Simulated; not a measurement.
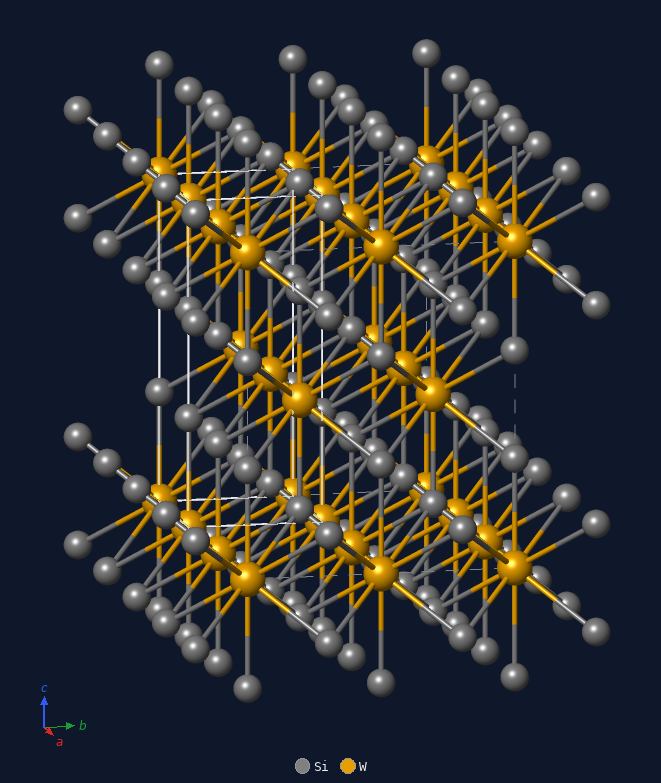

An orthographic ball-and-stick view of the structure, slightly off an axis. The drawing covers 3×2×1 cells, and the solid lines enclose one conventional unit cell. Some neighbours outside the box are added. Cell: a = 3.214 Å, b = 3.214 Å, c = 7.830 Å, α = 90.00°, β = 90.00°, γ = 90.00°.

What can be read from this drawing?

- Its composition is Si2W.
- It belongs to space group I4/mmm (No. 139) and has a body-centred tetragonal lattice.
- Cell content: 4 Si, 2 W, that is 2 formula units.
- W is linked to ten Si at about 2.6 Å. Not all metal-metal contacts are counted.
- The bonds build a three-dimensional framework.

The structure comes from a structure as deposited in the Crystallography Open Database. Earlier steps of the study, as a rule a relaxation of our own, may have changed the cell and positions, so they can lie some per cent off the listed ones. It was the input of a calculation with the program.

Timing: a run of the PBE single point behind this (3 atoms in its input) needed 5.8 s on one thread of AMD EPYC 9R45 (Zen 5), with a peak memory of 0.58 GiB. The host was shared, so the time is rough. The program was a development build.
